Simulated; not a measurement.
# Dielectric function of AgCl

AgCl, cubic, space group Fm3̄m (No. 225); a = 5.545 Å. The run used LDA, from independent transitions between the bands, on a mesh of 10 × 10 × 10 k-points with the bands interpolated in between, with Gaussian lines of 0.17 eV full width.

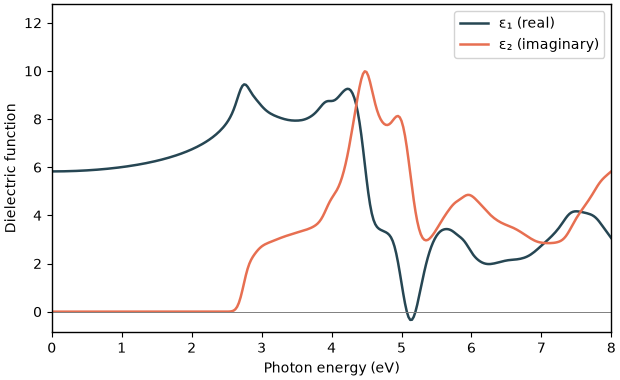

The curve of ε₁ starts from ε∞ = 5.83, which gives a refractive index of 2.41 for light well below the gap. ε₂ is largest at 4.5 eV, where it reaches 9.98, with a further clear peak at 6.0 eV. The smallest vertical gap is 2.76 eV.

Excitons are missing, so measured absorption is stronger near its onset. Local fields are left out too. The smallest gap of all, 0.62 eV, is indirect; the weak absorption that sets in there needs phonons and is missing here. LDA as a rule gives too small gaps, so direct absorption probably starts at a higher energy in the real crystal.

Values given without a source come from calculations.

Cost of the run (SCF, optical response and bands, LDA, AgCl, 2 atoms, k-mesh 7×7×7, cutoff 420 eV, dense mesh 10×10×10): 6.2 s of wall time on 4 threads of Arm Neoverse V2, shared host.
